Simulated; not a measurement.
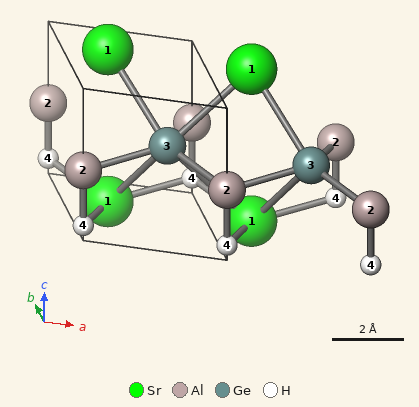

Fig. 1: The structure (ball-and-stick view of the cell of the calculation, repeated 2 × 1 × 1, seen at an oblique angle; atoms are numbered from 1 in the order of the input).

# Phonon calculation, with input and output: SrAlGeH

- system: SrAlGeH (P3m1, 4 atoms in the cell)
- method: DFT, PBEsol, PAW with the program's default frozen-core files, scalar-relativistic; harmonic phonons by finite displacements, no spin polarisation

The structure derives from a Materials Project entry. It belongs to a series of runs on one base structure; here: zone-centre phonons by PAW. Figures and captions count atoms from 1; the log counts them from 0 in places.

Input
```yaml
crystal:
  lattice:
    - [4.23073113244, 0.0, 0.0]
    - [-2.11536556622, 3.66392063727, 0.0]
    - [0.0, 0.0, 4.83508860607]
  atoms:
    - { symbol: Sr, position: [0.333333333333, 0.666666666667, 0.005342075631] }
    - { symbol: Al, position: [0.0, 0.0, 0.462279344009] }
    - { symbol: Ge, position: [0.666666666667, 0.333333333333, 0.562317500049] }
    - { symbol: H, position: [0.0, 0.0, 0.099259080311] }
kpoints:
  mp_grid: { grid: [6, 6, 4] }
scf:
  occupations: { method: fixed }
hamiltonian:
  xc: pbesol
  pseudopotentials: { kind: paw }
phonons:
  supercell: [1, 1, 1]
```

Machine: 1 thread of Intel Xeon @ 2.90GHz (Ice Lake), 64 GiB of memory available, shared host.

Run as:
```bash
dft run input.yaml --threads 1 --pin off --max-ram 3072MiB --backend cpu --events-out ev --progress --plain --runs-dir out
```

Log
```
Engine: dft, x86_64-unknown-linux-gnu
Pseudopotentials: kind: paw
Pseudopotential: Sr, paw, valence charge 10, recommended cutoff 420 eV (normal), Sr.paw
Pseudopotential: Al, paw, valence charge 3, recommended cutoff 420 eV (normal), Al.paw
Pseudopotential: Ge, paw, valence charge 14, recommended cutoff 420 eV (normal), Ge.paw
Pseudopotential: H, paw, valence charge 1, recommended cutoff 420 eV (normal), H.paw
Functional definition: PBEsol
  exchange = pbesol_x
  correlation = pbesol_c
Crystal: 4 atoms, lattice volume = 74.949 Å³
Basis set: ecut = 420 eV, 1463 PW (Γ), exchange–correlation on 60×60×72 points (8 copies of the dense FFT grid, shifted against one another)
Bands: 18, of which v1, the nominal top of the filled ones, is band 14 counted from 1 (13 counted from 0)
Symmetry: 6 space group operations
k-points: 24 of 144 (time reversal used)
Non-local potential: Sr, projectors of the file, l = 0: 3, l = 1: 2, l = 2: 2
Non-local potential: Al, projectors of the file, l = 0: 2, l = 1: 2, l = 2: 1
Non-local potential: Ge, projectors of the file, l = 0: 2, l = 1: 2, l = 2: 3, l = 3: 1
Non-local potential: H, projectors of the file, l = 0: 2, l = 1: 1
PAW form: soft (Blöchl's): semilocal exchange-correlation on the pseudo side does not see the compensation charge
PAW frozen core: Sr, regenerated for the run's functional, and the local potential with it (the file was generated under x = pbe(κ = 0.804, μ = 0.2195149727645171), c = pbe(β = 0.06672455060314922))
PAW frozen core: Al, regenerated for the run's functional, and the local potential with it (the file was generated under x = pbe(κ = 0.804, μ = 0.2195149727645171), c = pbe(β = 0.06672455060314922))
PAW frozen core: Ge, regenerated for the run's functional, and the local potential with it (the file was generated under x = pbe(κ = 0.804, μ = 0.2195149727645171), c = pbe(β = 0.06672455060314922))
PAW one-centre angular grid: Sr, 110 points (default); XC on 64 Gauss nodes
PAW one-centre angular grid: Al, 110 points (default); XC on 64 Gauss nodes
PAW one-centre angular grid: Ge, 590 points (default); XC on 64 Gauss nodes
PAW one-centre angular grid: H, 110 points (default); XC on 64 Gauss nodes
Initial density: superposition of atomic densities (neutral atoms: chi_scale 0, normalization atom), corrected by the library's trained network
Initial wavefunctions: pseudopotential atomic-orbital guess
Functional: x = pbesol(κ = 0.804, μ = 0.12345679012345678), c = pbesol(β = 0.046)
SCF iter   1: F=—  HF=-8288.052455 eV  |F-HF|=—  |Δ(HF+E_count)|=         —  Δρ=4.31e-3  dr2=1.36e-2  ethr=1.77e-3  ⟨swp⟩=5.0  Hψ=2081  notcnv=0  defer=18
preconditioner: auto → Resta (q_TF=auto, 2.315 Å⁻¹)  ε∞=4.6  [insulator: Δε(μ)=0.562 eV  Ē_g=7.111 eV  n_scr=20 (ndim 8)  ℏωp=13.6 eV  f_vac=0.000  ε∞_Penn≈4.6]
SCF iter   2: F=—  HF=-8288.049474 eV  |F-HF|=—  |Δ(HF+E_count)|=   2.98e-3  Δρ=2.22e-3  dr2=4.46e-3  ethr=4.84e-5  ⟨swp⟩=2.2  Hψ=800  notcnv=0  defer=45
SCF iter   3: F=—  HF=-8288.048283 eV  |F-HF|=—  |Δ(HF+E_count)|=   1.19e-3  Δρ=3.59e-4  dr2=9.28e-5  ethr=1.59e-5  ⟨swp⟩=2.9  Hψ=629  notcnv=0  defer=45
SCF iter   4: F=—  HF=-8288.048243 eV  |F-HF|=—  |Δ(HF+E_count)|=   4.08e-5  Δρ=1.56e-4  dr2=2.40e-5  ethr=3.31e-7  ⟨swp⟩=2.7  Hψ=780  notcnv=0  defer=45
SCF iter   5: F=—  HF=-8288.048246 eV  |F-HF|=—  |Δ(HF+E_count)|=   3.62e-6  Δρ=7.45e-5  dr2=5.14e-6  ethr=8.57e-8  ⟨swp⟩=2.0  Hψ=744  notcnv=0  defer=8
SCF iter   6: F=—  HF=-8288.048250 eV  |F-HF|=—  |Δ(HF+E_count)|=   3.78e-6  Δρ=2.12e-5  dr2=3.35e-7  ethr=1.84e-8  ⟨swp⟩=2.0  Hψ=744  notcnv=0  defer=7
SCF iter   7: F=—  HF=-8288.048250 eV  |F-HF|=—  |Δ(HF+E_count)|=   3.36e-7  Δρ=3.27e-6  dr2=6.28e-9  ethr=1.20e-9  ⟨swp⟩=2.0  Hψ=727  notcnv=0  defer=3
SCF iter   8: F=—  HF=-8288.048250 eV  |F-HF|=—  |Δ(HF+E_count)|=   1.04e-9  Δρ=6.02e-7  dr2=2.73e-10  ethr=2.24e-11  ⟨swp⟩=2.0  Hψ=725  notcnv=0  defer=3
SCF iter   9: F=-8288.048250 eV  HF=-8288.048250 eV  |F-HF|=1.82e-12  |Δ(HF+E_count)|=  5.82e-11  Δρ=1.19e-7  dr2=8.79e-12  ethr=1.00e-12  ⟨swp⟩=7.4  Hψ=2485  notcnv=0
SCF 1 converged in 9 iterations: F = -8288.048250 eV  dr2 = 8.79e-12
  greatest PAW one-centre occupation: 0.998 electrons in one spin orbital (limit 2), on the Ge atom at site 2 (counted from 0), in its partial waves of l = 2
Symmetry: 2 space group operations
k-points: 47 of 144 (time reversal used)
Initial density: handed on by an earlier stage of this run
Initial wavefunctions: those handed on with the density
iter 1 solved again at ethr=2.66e-8 eV; its pass at ethr=3.10e-3 eV (dr2=7.44e-6 eV) is discarded
SCF iter   1: F=—  HF=-8288.048267 eV  |F-HF|=—  |Δ(HF+E_count)|=         —  Δρ=1.20e-4  dr2=9.30e-6  ethr=2.66e-8  ⟨swp⟩=2.0  Hψ=3732  notcnv=0  defer=47
preconditioner: auto → Resta (q_TF=auto, 2.315 Å⁻¹)  ε∞=4.6  [insulator: Δε(μ)=0.604 eV  Ē_g=7.144 eV  n_scr=20 (ndim 8)  ℏωp=13.6 eV  f_vac=0.000  ε∞_Penn≈4.6]
SCF iter   2: F=—  HF=-8288.048245 eV  |F-HF|=—  |Δ(HF+E_count)|=   2.17e-5  Δρ=6.69e-5  dr2=3.02e-6  ethr=2.66e-8  ⟨swp⟩=1.3  Hψ=859  notcnv=0  defer=46
SCF iter   3: F=—  HF=-8288.048245 eV  |F-HF|=—  |Δ(HF+E_count)|=   1.75e-8  Δρ=4.47e-6  dr2=1.38e-8  ethr=1.08e-8  ⟨swp⟩=2.0  Hψ=1018  notcnv=0  defer=11
SCF iter   4: F=—  HF=-8288.048245 eV  |F-HF|=—  |Δ(HF+E_count)|=   3.73e-9  Δρ=1.25e-6  dr2=1.12e-9  ethr=4.92e-11  ⟨swp⟩=3.0  Hψ=1567  notcnv=0  defer=11
SCF iter   5: F=—  HF=-8288.048245 eV  |F-HF|=—  |Δ(HF+E_count)|=  2.80e-10  Δρ=4.89e-7  dr2=1.45e-10  ethr=4.00e-12  ⟨swp⟩=2.0  Hψ=1457  notcnv=0  defer=11
SCF iter   6: F=—  HF=-8288.048245 eV  |F-HF|=—  |Δ(HF+E_count)|=  1.36e-10  Δρ=1.40e-7  dr2=1.14e-11  ethr=1.00e-12  ⟨swp⟩=2.0  Hψ=1457  notcnv=0  defer=11
SCF iter   7: F=-8288.048245 eV  HF=-8288.048245 eV  |F-HF|=1.82e-12  |Δ(HF+E_count)|=  3.64e-12  Δρ=3.04e-8  dr2=7.74e-13  ethr=1.00e-12  ⟨swp⟩=6.0  Hψ=3936  notcnv=0
SCF 2 converged in 7 iterations: F = -8288.048245 eV  dr2 = 7.74e-13
iter 1 solved again at ethr=3.47e-12 eV; its pass at ethr=3.10e-3 eV (dr2=9.73e-10 eV) is discarded
SCF iter   1: F=—  HF=-8288.048256 eV  |F-HF|=—  |Δ(HF+E_count)|=         —  Δρ=1.64e-6  dr2=1.24e-9  ethr=3.47e-12  ⟨swp⟩=2.3  Hψ=4196  notcnv=0  defer=47
preconditioner: auto → Resta (q_TF=auto, 2.315 Å⁻¹)  ε∞=4.6  [insulator: Δε(μ)=0.602 eV  Ē_g=7.142 eV  n_scr=20 (ndim 8)  ℏωp=13.6 eV  f_vac=0.000  ε∞_Penn≈4.6]
SCF iter   2: F=—  HF=-8288.048234 eV  |F-HF|=—  |Δ(HF+E_count)|=   2.13e-5  Δρ=8.90e-7  dr2=3.27e-10  ethr=3.47e-12  ⟨swp⟩=3.3  Hψ=1562  notcnv=0  defer=47
SCF iter   3: F=—  HF=-8288.048234 eV  |F-HF|=—  |Δ(HF+E_count)|=  1.09e-11  Δρ=5.91e-7  dr2=1.43e-10  ethr=1.17e-12  ⟨swp⟩=1.0  Hψ=846  notcnv=0  defer=47
SCF iter   4: F=-8288.048234 eV  HF=-8288.048234 eV  |F-HF|=1.82e-12  |Δ(HF+E_count)|=    0.00e0  Δρ=4.28e-8  dr2=1.37e-12  ethr=1.00e-12  ⟨swp⟩=5.8  Hψ=4366  notcnv=0
SCF 3 converged in 4 iterations: F = -8288.048234 eV  dr2 = 1.37e-12
iter 1 solved again at ethr=1.17e-8 eV; its pass at ethr=3.10e-3 eV (dr2=3.27e-6 eV) is discarded
SCF iter   1: F=—  HF=-8288.048244 eV  |F-HF|=—  |Δ(HF+E_count)|=         —  Δρ=7.22e-5  dr2=3.92e-6  ethr=1.17e-8  ⟨swp⟩=2.1  Hψ=3812  notcnv=0  defer=47
preconditioner: auto → Resta (q_TF=auto, 2.315 Å⁻¹)  ε∞=4.6  [insulator: Δε(μ)=0.599 eV  Ē_g=7.143 eV  n_scr=20 (ndim 8)  ℏωp=13.6 eV  f_vac=0.000  ε∞_Penn≈4.6]
SCF iter   2: F=—  HF=-8288.048223 eV  |F-HF|=—  |Δ(HF+E_count)|=   2.10e-5  Δρ=3.96e-5  dr2=1.12e-6  ethr=1.17e-8  ⟨swp⟩=1.4  Hψ=875  notcnv=0  defer=46
SCF iter   3: F=—  HF=-8288.048223 eV  |F-HF|=—  |Δ(HF+E_count)|=   1.23e-7  Δρ=3.95e-6  dr2=1.28e-8  ethr=3.98e-9  ⟨swp⟩=2.0  Hψ=1065  notcnv=0  defer=13
SCF iter   4: F=—  HF=-8288.048223 eV  |F-HF|=—  |Δ(HF+E_count)|=  2.06e-10  Δρ=7.24e-7  dr2=3.62e-10  ethr=4.59e-11  ⟨swp⟩=3.0  Hψ=1528  notcnv=0  defer=13
SCF iter   5: F=—  HF=-8288.048223 eV  |F-HF|=—  |Δ(HF+E_count)|=  1.82e-12  Δρ=3.47e-7  dr2=7.49e-11  ethr=1.29e-12  ⟨swp⟩=2.0  Hψ=1457  notcnv=0  defer=13
SCF iter   6: F=—  HF=-8288.048223 eV  |F-HF|=—  |Δ(HF+E_count)|=  7.64e-11  Δρ=1.09e-7  dr2=9.25e-12  ethr=1.00e-12  ⟨swp⟩=2.0  Hψ=1232  notcnv=0  defer=13
SCF iter   7: F=-8288.048223 eV  HF=-8288.048223 eV  |F-HF|=3.64e-12  |Δ(HF+E_count)|=  3.64e-12  Δρ=2.21e-8  dr2=4.64e-13  ethr=1.00e-12  ⟨swp⟩=6.0  Hψ=3582  notcnv=0
SCF 4 converged in 7 iterations: F = -8288.048223 eV  dr2 = 4.64e-13
iter 1 solved again at ethr=3.27e-12 eV; its pass at ethr=3.10e-3 eV (dr2=9.16e-10 eV) is discarded
SCF iter   1: F=—  HF=-8288.048245 eV  |F-HF|=—  |Δ(HF+E_count)|=         —  Δρ=1.46e-6  dr2=1.28e-9  ethr=3.27e-12  ⟨swp⟩=2.7  Hψ=4242  notcnv=0  defer=47
preconditioner: auto → Resta (q_TF=auto, 2.315 Å⁻¹)  ε∞=4.6  [insulator: Δε(μ)=0.605 eV  Ē_g=7.143 eV  n_scr=20 (ndim 8)  ℏωp=13.6 eV  f_vac=0.000  ε∞_Penn≈4.6]
SCF iter   2: F=—  HF=-8288.048223 eV  |F-HF|=—  |Δ(HF+E_count)|=   2.23e-5  Δρ=5.67e-7  dr2=1.94e-10  ethr=3.27e-12  ⟨swp⟩=3.4  Hψ=1673  notcnv=0  defer=47
SCF iter   3: F=—  HF=-8288.048223 eV  |F-HF|=—  |Δ(HF+E_count)|=  9.09e-12  Δρ=3.87e-7  dr2=8.91e-11  ethr=1.00e-12  ⟨swp⟩=1.0  Hψ=846  notcnv=0  defer=47
SCF iter   4: F=-8288.048223 eV  HF=-8288.048223 eV  |F-HF|=1.82e-12  |Δ(HF+E_count)|=  7.28e-12  Δρ=7.18e-8  dr2=3.50e-12  ethr=1.00e-12  ⟨swp⟩=5.9  Hψ=4386  notcnv=0
SCF 5 converged in 4 iterations: F = -8288.048223 eV  dr2 = 3.50e-12
iter 1 solved again at ethr=4.62e-8 eV; its pass at ethr=3.10e-3 eV (dr2=1.29e-5 eV) is discarded
SCF iter   1: F=—  HF=-8288.048268 eV  |F-HF|=—  |Δ(HF+E_count)|=         —  Δρ=8.31e-5  dr2=1.13e-5  ethr=4.62e-8  ⟨swp⟩=3.0  Hψ=4707  notcnv=0  defer=93
preconditioner: auto → Resta (q_TF=auto, 2.315 Å⁻¹)  ε∞=4.6  [insulator: Δε(μ)=0.606 eV  Ē_g=7.143 eV  n_scr=20 (ndim 8)  ℏωp=13.6 eV  f_vac=0.000  ε∞_Penn≈4.6]
SCF iter   2: F=—  HF=-8288.048245 eV  |F-HF|=—  |Δ(HF+E_count)|=   2.34e-5  Δρ=4.33e-5  dr2=2.76e-6  ethr=4.03e-8  ⟨swp⟩=2.0  Hψ=1093  notcnv=0  defer=80
SCF iter   3: F=—  HF=-8288.048244 eV  |F-HF|=—  |Δ(HF+E_count)|=   8.66e-7  Δρ=6.67e-6  dr2=4.04e-8  ethr=9.85e-9  ⟨swp⟩=2.0  Hψ=1215  notcnv=0  defer=23
SCF iter   4: F=—  HF=-8288.048244 eV  |F-HF|=—  |Δ(HF+E_count)|=   1.40e-9  Δρ=3.02e-6  dr2=5.20e-9  ethr=1.44e-10  ⟨swp⟩=2.0  Hψ=1457  notcnv=0  defer=23
SCF iter   5: F=—  HF=-8288.048244 eV  |F-HF|=—  |Δ(HF+E_count)|=   5.46e-9  Δρ=9.86e-7  dr2=4.93e-10  ethr=1.86e-11  ⟨swp⟩=2.0  Hψ=1457  notcnv=0  defer=23
SCF iter   6: F=—  HF=-8288.048244 eV  |F-HF|=—  |Δ(HF+E_count)|=  2.04e-10  Δρ=1.63e-7  dr2=2.11e-11  ethr=1.76e-12  ⟨swp⟩=3.0  Hψ=1465  notcnv=0  defer=23
SCF iter   7: F=-8288.048244 eV  HF=-8288.048244 eV  |F-HF|=3.64e-12  |Δ(HF+E_count)|=  3.64e-12  Δρ=2.47e-8  dr2=3.66e-13  ethr=1.00e-12  ⟨swp⟩=6.0  Hψ=4034  notcnv=0
SCF 6 converged in 7 iterations: F = -8288.048244 eV  dr2 = 3.66e-13
iter 1 solved again at ethr=7.88e-12 eV; its pass at ethr=3.10e-3 eV (dr2=2.21e-9 eV) is discarded
SCF iter   1: F=—  HF=-8288.048254 eV  |F-HF|=—  |Δ(HF+E_count)|=         —  Δρ=1.53e-6  dr2=1.18e-9  ethr=7.88e-12  ⟨swp⟩=3.0  Hψ=4860  notcnv=0  defer=47
preconditioner: auto → Resta (q_TF=auto, 2.315 Å⁻¹)  ε∞=4.6  [insulator: Δε(μ)=0.598 eV  Ē_g=7.143 eV  n_scr=20 (ndim 8)  ℏωp=13.6 eV  f_vac=0.000  ε∞_Penn≈4.6]
SCF iter   2: F=—  HF=-8288.048233 eV  |F-HF|=—  |Δ(HF+E_count)|=   2.10e-5  Δρ=7.02e-7  dr2=2.97e-10  ethr=4.21e-12  ⟨swp⟩=3.3  Hψ=1565  notcnv=0  defer=47
SCF iter   3: F=—  HF=-8288.048233 eV  |F-HF|=—  |Δ(HF+E_count)|=  3.27e-11  Δρ=4.83e-7  dr2=1.41e-10  ethr=1.06e-12  ⟨swp⟩=1.0  Hψ=846  notcnv=0  defer=47
SCF iter   4: F=-8288.048233 eV  HF=-8288.048233 eV  |F-HF|=1.82e-12  |Δ(HF+E_count)|=  2.36e-11  Δρ=6.47e-8  dr2=2.96e-12  ethr=1.00e-12  ⟨swp⟩=5.7  Hψ=4458  notcnv=0
SCF 7 converged in 4 iterations: F = -8288.048233 eV  dr2 = 2.96e-12
iter 1 solved again at ethr=6.85e-8 eV; its pass at ethr=3.10e-3 eV (dr2=1.92e-5 eV) is discarded
SCF iter   1: F=—  HF=-8288.048240 eV  |F-HF|=—  |Δ(HF+E_count)|=         —  Δρ=1.38e-4  dr2=1.00e-5  ethr=6.85e-8  ⟨swp⟩=2.0  Hψ=4183  notcnv=0  defer=47
preconditioner: auto → Resta (q_TF=auto, 2.315 Å⁻¹)  ε∞=4.6  [insulator: Δε(μ)=0.600 eV  Ē_g=7.142 eV  n_scr=20 (ndim 8)  ℏωp=13.6 eV  f_vac=0.000  ε∞_Penn≈4.6]
SCF iter   2: F=—  HF=-8288.048217 eV  |F-HF|=—  |Δ(HF+E_count)|=   2.32e-5  Δρ=7.06e-5  dr2=2.90e-6  ethr=3.59e-8  ⟨swp⟩=1.0  Hψ=846  notcnv=0  defer=44
SCF iter   3: F=—  HF=-8288.048216 eV  |F-HF|=—  |Δ(HF+E_count)|=   5.86e-7  Δρ=7.38e-6  dr2=4.86e-8  ethr=1.04e-8  ⟨swp⟩=2.0  Hψ=1157  notcnv=0  defer=9
SCF iter   4: F=—  HF=-8288.048216 eV  |F-HF|=—  |Δ(HF+E_count)|=  4.58e-10  Δρ=1.39e-6  dr2=1.32e-9  ethr=1.74e-10  ⟨swp⟩=2.0  Hψ=1065  notcnv=0  defer=9
SCF iter   5: F=—  HF=-8288.048216 eV  |F-HF|=—  |Δ(HF+E_count)|=  4.29e-10  Δρ=7.66e-7  dr2=3.36e-10  ethr=4.71e-12  ⟨swp⟩=2.0  Hψ=1457  notcnv=0  defer=9
SCF iter   6: F=—  HF=-8288.048216 eV  |F-HF|=—  |Δ(HF+E_count)|=  3.93e-10  Δρ=1.73e-7  dr2=1.63e-11  ethr=1.20e-12  ⟨swp⟩=2.0  Hψ=1457  notcnv=0  defer=9
SCF iter   7: F=-8288.048216 eV  HF=-8288.048216 eV  |F-HF|=0.00e0  |Δ(HF+E_count)|=  3.64e-12  Δρ=3.24e-8  dr2=7.70e-13  ethr=1.00e-12  ⟨swp⟩=6.0  Hψ=3898  notcnv=0
SCF 8 converged in 7 iterations: F = -8288.048216 eV  dr2 = 7.70e-13
iter 1 solved again at ethr=4.71e-12 eV; its pass at ethr=3.10e-3 eV (dr2=1.32e-9 eV) is discarded
SCF iter   1: F=—  HF=-8288.048261 eV  |F-HF|=—  |Δ(HF+E_count)|=         —  Δρ=1.77e-6  dr2=1.35e-9  ethr=4.71e-12  ⟨swp⟩=2.3  Hψ=4232  notcnv=0  defer=47
preconditioner: auto → Resta (q_TF=auto, 2.315 Å⁻¹)  ε∞=4.6  [insulator: Δε(μ)=0.604 eV  Ē_g=7.143 eV  n_scr=20 (ndim 8)  ℏωp=13.6 eV  f_vac=0.000  ε∞_Penn≈4.6]
SCF iter   2: F=—  HF=-8288.048239 eV  |F-HF|=—  |Δ(HF+E_count)|=   2.13e-5  Δρ=8.59e-7  dr2=3.02e-10  ethr=4.71e-12  ⟨swp⟩=3.1  Hψ=1478  notcnv=0  defer=47
SCF iter   3: F=—  HF=-8288.048239 eV  |F-HF|=—  |Δ(HF+E_count)|=  1.64e-11  Δρ=5.79e-7  dr2=1.37e-10  ethr=1.08e-12  ⟨swp⟩=1.0  Hψ=846  notcnv=0  defer=47
SCF iter   4: F=-8288.048239 eV  HF=-8288.048239 eV  |F-HF|=1.82e-12  |Δ(HF+E_count)|=  1.27e-11  Δρ=4.81e-8  dr2=1.50e-12  ethr=1.00e-12  ⟨swp⟩=6.0  Hψ=4422  notcnv=0
SCF 9 converged in 4 iterations: F = -8288.048239 eV  dr2 = 1.50e-12
SCF converged after 9 iterations
Free energy (F): -8288.048250 eV
Harris-Foulkes:  -8288.048250 eV  (|F-HF|=1.82e-12)
Internal energy: -8288.048250 eV  (E = F + TS)
E sigma→0 (E₀):  -8288.048250 eV
Fermi energy:    7.927109 eV
--- Per-component energies (eV) ---
  E_band       = -228.041817
  E_kinetic    = 394.712203
  E_local      = -3269.216969  (includes V_loc(G=0)·N_el)
  E_nonlocal   = 635.074609
  E_hartree    = 1319.880752
  E_xc         = -295.868078
  E_vxc        = -268.318551  (∫ρ·V_xc dr)
  E_paw        = -5079.231998  (= ΣΔE_a)
  E_vpaw       = -360.053710  (= ΣTr[D̂ρ^β])
  E_aug_tail   = -0.000917  (compensation charges beyond the density's cutoff)
  E_ewald      = -1994.469276
  E_core_change = 1.071423  (= ΣΔE_core)
  E_smearing   = -0.000000  (= −TS)
  E_closure    = 0.000000  (closes the sum)
  Σ components = -8288.048250   (vs F -8288.048250, Δ=0.00e0)
--- Forces (eV/Å), atoms counted from 1 ---
  atom   1  Sr     0.00000000    -0.00000000     0.00376264
  atom   2  Al     0.00000000     0.00000000     0.00026990
  atom   3  Ge     0.00000000     0.00000000    -0.00790688
  atom   4  H      0.00000000     0.00000000     0.00387345
  max |Σ_I F_I| component: 8.94e-7 eV/Å
--- Band table (eV; the first three rows and the last of 24) ---
  k-point 0: bands = ["-27.0524", "-15.7163", "-15.7163", "-15.6696", "-15.6696", "-15.6662", "-9.2106", "-9.0303", "-9.0303", "-2.1312", "3.3160", "6.4616", "7.1671", "7.1671", "9.1823", "11.0009", "11.0009", "12.3547"]
  k-point 1: bands = ["-27.0517", "-15.7163", "-15.7163", "-15.6698", "-15.6698", "-15.6659", "-9.2538", "-9.0281", "-9.0281", "-1.8358", "2.5160", "7.1627", "7.3651", "7.3651", "9.4984", "10.1395", "10.1395", "11.4412"]
  k-point 2: bands = ["-27.0511", "-15.7162", "-15.7162", "-15.6699", "-15.6699", "-15.6656", "-9.2960", "-9.0259", "-9.0259", "-1.4687", "1.7880", "7.6164", "7.6164", "7.9271", "9.4315", "9.7039", "9.7039", "10.6216"]
  k-point 23: bands = ["-27.0360", "-15.7148", "-15.7139", "-15.6714", "-15.6703", "-15.6626", "-9.2128", "-9.2087", "-9.1745", "-0.1057", "1.8109", "3.9332", "4.8891", "6.5934", "10.1254", "11.8775", "13.0411", "13.0923"]
--- Phonons: 8 displaced members + reference (amplitude 0.0025 Å, Σ member SCF iterations 44) ---
  symmetry images taken by strict's conditions (phonons.symmetry_images: auto; settled by no image being taken that strict refuses)
  ASR residual: 8.052e-4 → 0.000e0 eV/Å²; symmetrization residual: 2.625e-4 eV/Å²
  largest component of a force at the reference: 7.9e-3 eV/Å
  ASR residual per site (eV/Å²): 8.05e-4 8.78e-5 1.12e-4 6.68e-4
  Γ frequencies (cm⁻¹): 0.00 0.00 0.00 120.57 130.63 130.63 218.77 348.76 348.76 813.37 813.37 1208.05
  density of states and harmonic sums: on the 17×17×13 q-mesh, interpolated from the force constants of a 1×1×1 supercell (no non-analytic term)
  largest difference from the sums on the solved wave vectors: F 5.21e-1 eV, S 7.79e-4 and C_V 2.58e-4 eV/K
  zero-point energy: 0.272401 eV/cell   skipped modes (ω ≤ 0): 3   left out of the sums: 6.65e-5 of the cell's modes: C_V's classical limit lies that fraction below 3 k_B per atom; for a crystal, a wire or a layer, F and S can be off by more, and a phonons.interpolated_qmesh denser along its periods is the remedy for the sampling
```

Summary

- outcome: converged
- space group (tolerance 0.01 Å): P3m1 (156)
- electrons treated: 28
- free energy: −8288.0483 eV
- Fermi energy: 7.927 eV
- gap on the k-point mesh: 0.60 eV
- largest force (length of the vector): 0.008 eV/Å
- wall time: 28 s
- peak memory: 0.44 GiB
